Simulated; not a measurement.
**Single-point calculation, with input and output: RbAlF4**

- system: RbAlF4 (P4/mmm, 6 atoms in the cell)
- method: DFT PBEsol, scalar-relativistic, plane waves, PAW, no spin polarisation

The structure derives from an entry of the Crystallography Open Database. Figures and captions count atoms from 1; the log counts them from 0 in places.

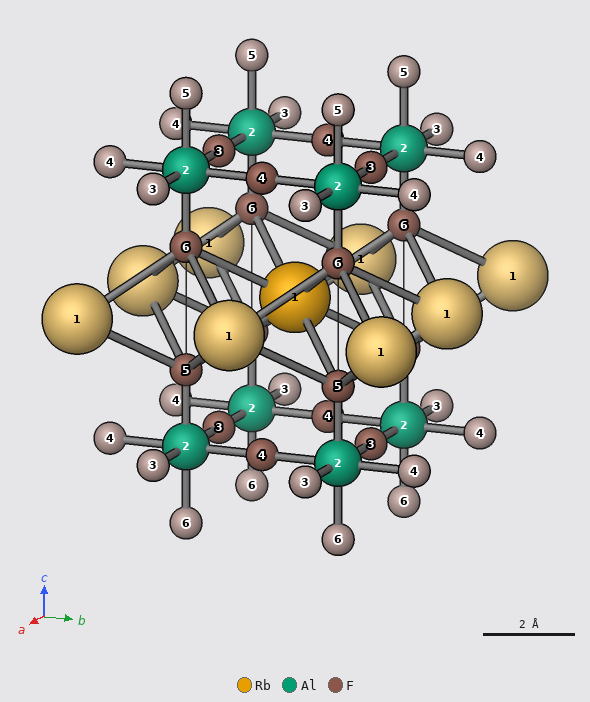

Figure 1. The structure (ball-and-stick view of the cell of the calculation, seen slightly off an axis; neighbours outside the cell are drawn fainter; atoms are numbered from 1 in the order of the input).

The input:
```yaml
crystal:
  lattice:
    - [3.6586, 0.0, 0.0]
    - [0.0, 3.6586, 0.0]
    - [0.0, 0.0, 6.3061]
  atoms:
    - { symbol: Rb, position: [0.5, 0.5, 0.5] }
    - { symbol: Al, position: [0.0, 0.0, 0.0] }
    - { symbol: F, position: [0.5, 0.0, 0.0] }
    - { symbol: F, position: [0.0, 0.5, 0.0] }
    - { symbol: F, position: [0.0, 0.0, 0.277] }
    - { symbol: F, position: [0.0, 0.0, 0.723] }
basis:
  ecutwfc: 420
  fft_grid_basis: typed
kpoints:
  mp_grid: { grid: [8, 8, 4] }
hamiltonian:
  xc: pbesol
  pseudopotentials: { kind: paw }
scf:
  occupations: { method: gaussian, width: 0.05 }
output:
  forces: true
  stress: true
  eigenvalues: true
  bader: true
  write_density: true
  volumetric_format: npy
```

Run as:
```bash
dft run input.yaml --threads 2 --pin off --max-ram 4096MiB --backend cpu --events-out ev --progress --plain --runs-dir out
```

Output:
```
Engine: dft, aarch64-unknown-linux-gnu
Pseudopotentials: kind: paw
Pseudopotential: Rb, paw, valence charge 9, recommended cutoff 420 eV (normal), Rb.paw
Pseudopotential: Al, paw, valence charge 3, recommended cutoff 420 eV (normal), Al.paw
Pseudopotential: F, paw, valence charge 7, recommended cutoff 420 eV (normal), F.paw
Functional definition: PBEsol
  exchange = pbesol_x
  correlation = pbesol_c
Crystal: 6 atoms, lattice volume = 84.409 Å³
Basis set: ecut = 420 eV, 1661 PW (Γ), exchange–correlation on 50×50×90 points (8 copies of the dense FFT grid, shifted against one another)
Bands: 26, of which v1, the nominal top of the filled ones, is band 20 counted from 1 (19 counted from 0)
Symmetry: 16 space group operations
Space group: P4/mmm (ITA 123), of the structure as read, at distance tolerance 4.4e-5 Å
k-points: 45 of 256
Non-local potential: Rb, projectors of the file, l = 0: 3, l = 1: 2, l = 2: 2
Non-local potential: Al, projectors of the file, l = 0: 2, l = 1: 2, l = 2: 1
Non-local potential: F, projectors of the file, l = 0: 2, l = 1: 2, l = 2: 1
PAW form: soft (Blöchl's): semilocal exchange-correlation on the pseudo side does not see the compensation charge
PAW frozen core: Rb, regenerated for the run's functional, and the local potential with it (the file was generated under x = pbe(κ = 0.804, μ = 0.2195149727645171), c = pbe(β = 0.06672455060314922))
PAW frozen core: Al, regenerated for the run's functional, and the local potential with it (the file was generated under x = pbe(κ = 0.804, μ = 0.2195149727645171), c = pbe(β = 0.06672455060314922))
PAW frozen core: F, regenerated for the run's functional, and the local potential with it (the file was generated under x = pbe(κ = 0.804, μ = 0.2195149727645171), c = pbe(β = 0.06672455060314922))
PAW one-centre angular grid: Rb, 110 points (default); XC on 64 Gauss nodes
PAW one-centre angular grid: Al, 110 points (default); XC on 64 Gauss nodes
PAW one-centre angular grid: F, 110 points (default); XC on 64 Gauss nodes
Initial density: superposition of atomic densities (neutral atoms: chi_scale 0, normalization atom), corrected by the library's trained network
Initial wavefunctions: pseudopotential atomic-orbital guess
Functional: x = pbesol(κ = 0.804, μ = 0.12345679012345678), c = pbesol(β = 0.046)
SCF iter   1: F=—  HF=-6952.303149 eV  |F-HF|=—  |Δ(HF+E_count)|=         —  Δρ=1.26e-2  dr2=8.05e-2  ethr=1.77e-3  ⟨swp⟩=7.0  Hψ=6359  notcnv=0  defer=2
preconditioner: auto → none  [insulator: Δε(μ)=6.839 eV  Ē_g=18.320 eV  σ=0.050 eV  W_gap=1.00  n_scr=16 (ndim 8)  ℏωp=25.6 eV  f_vac=0.076  D(μ)=0.00/eV (n_scr^D=0)  ε∞_Penn≈2.9]
SCF iter   2: F=—  HF=-6952.280968 eV  |F-HF|=—  |Δ(HF+E_count)|=   2.22e-2  Δρ=4.61e-3  dr2=9.02e-3  ethr=2.01e-4  ⟨swp⟩=2.4  Hψ=2560  notcnv=0  defer=79
SCF iter   3: F=—  HF=-6952.278055 eV  |F-HF|=—  |Δ(HF+E_count)|=   2.91e-3  Δρ=5.20e-4  dr2=1.25e-4  ethr=2.25e-5  ⟨swp⟩=2.0  Hψ=2024  notcnv=0  defer=34
automatic band count: iteration 3 solves 25 bands in place of 26: the levels show a gap, and the empty bands left out lie too high to hold charge; the band table lists the bands solved (type scf.n_extra_bands for more)
SCF iter   4: F=—  HF=-6952.278150 eV  |F-HF|=—  |Δ(HF+E_count)|=   9.52e-5  Δρ=2.79e-4  dr2=3.50e-5  ethr=3.12e-7  ⟨swp⟩=2.0  Hψ=1852  notcnv=0  defer=34
SCF iter   5: F=—  HF=-6952.277133 eV  |F-HF|=—  |Δ(HF+E_count)|=   1.02e-3  Δρ=3.84e-5  dr2=6.15e-7  ethr=8.75e-8  ⟨swp⟩=2.0  Hψ=1807  notcnv=0  defer=34
SCF iter   6: F=-6952.277134 eV  HF=-6952.277134 eV  |F-HF|=3.67e-8  |Δ(HF+E_count)|=   6.96e-7  Δρ=7.49e-6  dr2=1.70e-8  ethr=2.50e-10  ⟨swp⟩=9.2  Hψ=5908  notcnv=0
SCF 1 converged in 6 iterations: F = -6952.277134 eV  dr2 = 1.70e-8
  greatest PAW one-centre occupation: 0.973 electrons in one spin orbital (limit 2), on the Rb atom at site 0 (counted from 0), in its partial waves of l = 0
SCF converged after 6 iterations
Free energy (F): -6952.277134 eV
Harris-Foulkes:  -6952.277134 eV  (|F-HF|=3.67e-8)
Internal energy: -6952.277134 eV  (E = F + TS)
E sigma→0 (E₀):  -6952.277134 eV
Fermi energy:    5.362364 eV
--- Per-component energies (eV) ---
  E_band       = -220.036219
  E_kinetic    = 1050.368858
  E_local      = -3056.766727  (includes V_loc(G=0)·N_el)
  E_nonlocal   = 479.285014
  E_hartree    = 1094.222603
  E_xc         = -485.833616
  E_vxc        = -574.605126  (∫ρ·V_xc dr)
  E_paw        = -3800.089245  (= ΣΔE_a)
  E_vpaw       = -306.773022  (= ΣTr[D̂ρ^β])
  E_aug_tail   = 0.008296  (compensation charges beyond the density's cutoff)
  E_ewald      = -2233.784898
  E_core_change = 0.312580  (= ΣΔE_core)
  E_smearing   = -0.000000  (= −TS)
  E_closure    = 0.000000  (closes the sum)
  Σ components = -6952.277134   (vs F -6952.277134, Δ=0.00e0)
--- Forces (eV/Å), atoms counted from 1 ---
  atom   1  Rb    -0.00000000     0.00000000     0.00000000
  atom   2  Al     0.00000000    -0.00000000     0.00000000
  atom   3  F     -0.00000000    -0.00000000     0.00000000
  atom   4  F      0.00000000     0.00000000     0.00000000
  atom   5  F      0.00000000     0.00000000     0.53925408
  atom   6  F      0.00000000     0.00000000    -0.53925408
  max |Σ_I F_I| component: 1.76e-29 eV/Å
--- Stress (GPa, compression-positive) ---
        0.835401       0.000000       0.000000
        0.000000       0.835401       0.000000
        0.000000       0.000000       2.406077
  P = ⅓ Tr σ = 1.3590 GPa (13.590 kbar)
--- Band table (eV; the first three rows and the last of 45) ---
  k-point 0: bands = ["-20.8944", "-19.6290", "-18.4635", "-17.8455", "-17.7082", "-4.9364", "-4.6307", "-4.6307", "-2.7077", "-2.7077", "-1.1960", "-0.9539", "0.5850", "0.7561", "0.7561", "0.9364", "0.9364", "1.1752", "1.3879", "1.3879", "8.8640", "10.7409", "11.5503", "13.4955", "13.9432"]
  k-point 1: bands = ["-20.8902", "-19.6366", "-18.4635", "-17.8617", "-17.6883", "-4.9302", "-4.6259", "-4.6259", "-2.7200", "-2.7200", "-1.4207", "-0.5727", "0.5830", "0.7560", "0.7560", "0.9342", "0.9663", "0.9663", "1.3681", "1.3681", "9.3070", "10.7864", "11.4076", "12.6875", "14.5389"]
  k-point 2: bands = ["-20.8859", "-19.6443", "-18.4635", "-17.8747", "-17.6717", "-4.9239", "-4.6211", "-4.6211", "-2.7325", "-2.7325", "-1.5331", "-0.1984", "0.5813", "0.5906", "0.7560", "0.7560", "0.9988", "0.9988", "1.3452", "1.3452", "10.2496", "10.5674", "10.8333", "12.4479", "14.7271"]
  k-point 44: bands = ["-20.7046", "-18.8722", "-18.8722", "-17.8905", "-17.8780", "-5.3884", "-5.3884", "-4.7866", "-4.3819", "-1.4262", "-0.7514", "-0.6777", "-0.6777", "-0.6572", "0.6554", "0.6559", "0.6559", "1.5707", "1.8566", "1.8566", "12.1152", "12.3470", "13.0196", "13.0196", "15.3367"]
--- Bader charges: 6 sites ---
  site symbol  charge [e]  shift [e]
     0     Rb      0.9078     0.0000
     1     Al      2.6083     0.0023
     2      F     -0.8880     0.0006
     3      F     -0.8880     0.0006
     4      F     -0.8701     0.0006
     5      F     -0.8701     0.0006
  estimated error of the sums over rays = 2.9e-4 e
```

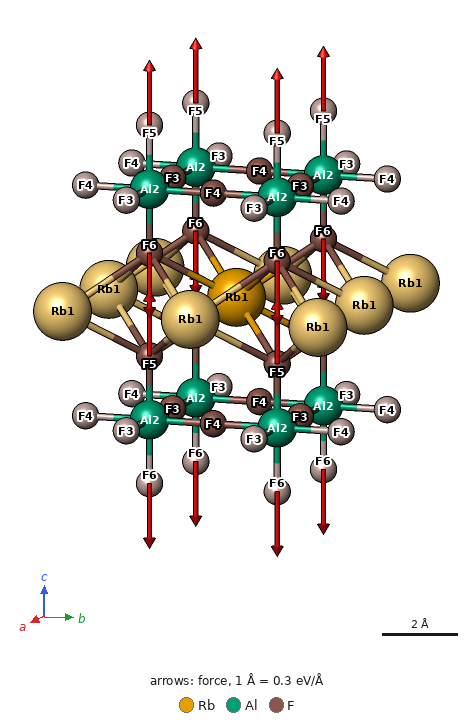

Figure 2. Forces on the atoms as red arrows (ball-and-stick view of the cell of the calculation, seen slightly off an axis; neighbours outside the cell are drawn fainter; atoms are numbered from 1 in the order of the input). The largest act on F5, F6 (0.54 eV/Å). The geometry is not a stationary point of this energy.

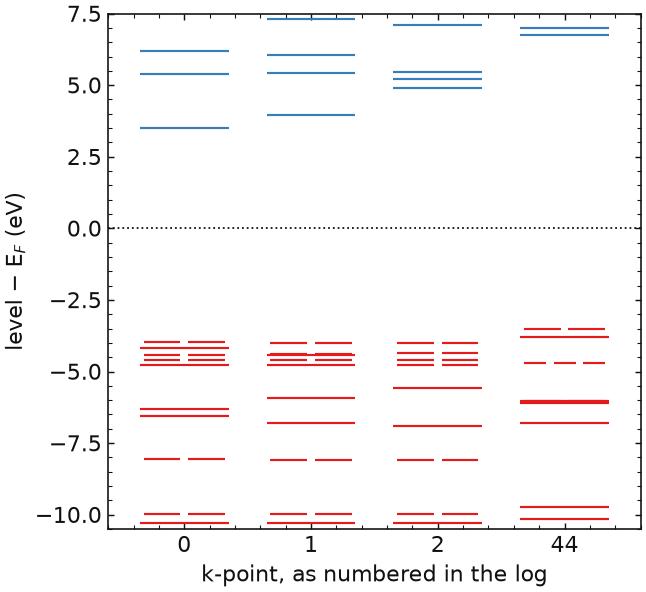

Figure 3. Kohn–Sham levels near the Fermi level (dotted) at the few k-points that the log prints; levels within 0.02 eV of each other stand side by side. Among these points the highest filled and lowest empty levels are 7.01 eV apart, which is the gap on the mesh.

Results in brief:

- outcome: converged
- space group (tolerance 0.01 Å): P4/mmm (123)
- electrons treated: 40
- free energy: −6952.2771 eV
- Fermi energy: 5.362 eV
- gap on the k-point mesh: 7.00 eV
- pressure: 1.36 GPa
- largest force (length of the vector): 0.539 eV/Å
- hardware: 2 threads of Arm Neoverse N1, 98 GiB of memory available, shared host
- wall time: 29 s (CPU time 57 s)
- peak memory: 0.36 GiB
